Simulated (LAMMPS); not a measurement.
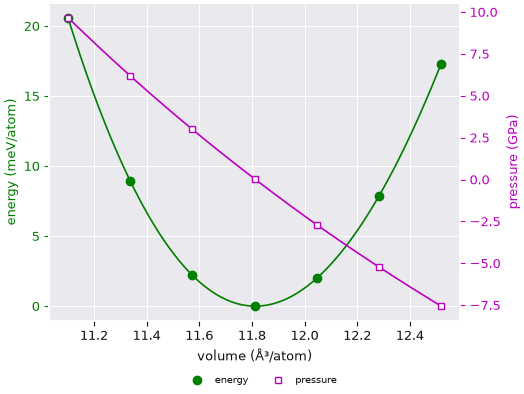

Plotted: energy and pressure against volume for Cu, space group Fm-3m (No. 225).

Cell as given: a = 2.556 Å, b = 2.556 Å, c = 2.556 Å, α = 60.00°, β = 60.00°, γ = 60.00°; 1 atom.

Calculation (LAMMPS 22 Jul 2025 update 4): interatomic potential or force field; energies at scaled volumes of the given cell, shape and fractions fixed unless a setting frees them, counted from the fit's minimum, third-order Birch-Murnaghan fit.

method analytic-bond-order; potentials AlCu.bop.table.

**What equilibrium volume and bulk modulus follow from the curve?**

A third-order Birch–Murnaghan fit gives V0 = 11.81 Å³/atom, B0 = 142 GPa.

**How does the pressure vary with volume?**

It falls from 9.66 GPa at volume 11.10 Å³/atom to −7.56 GPa at 12.52 Å³/atom, and changes sign near 11.81 Å³/atom.

Cost: the LAMMPS run behind this took 0.29 s (wall time) on one thread of Arm Neoverse V1. Launch command: `lmp -in in.lammps -log none -nocite`. The host was shared, so the time is rough.
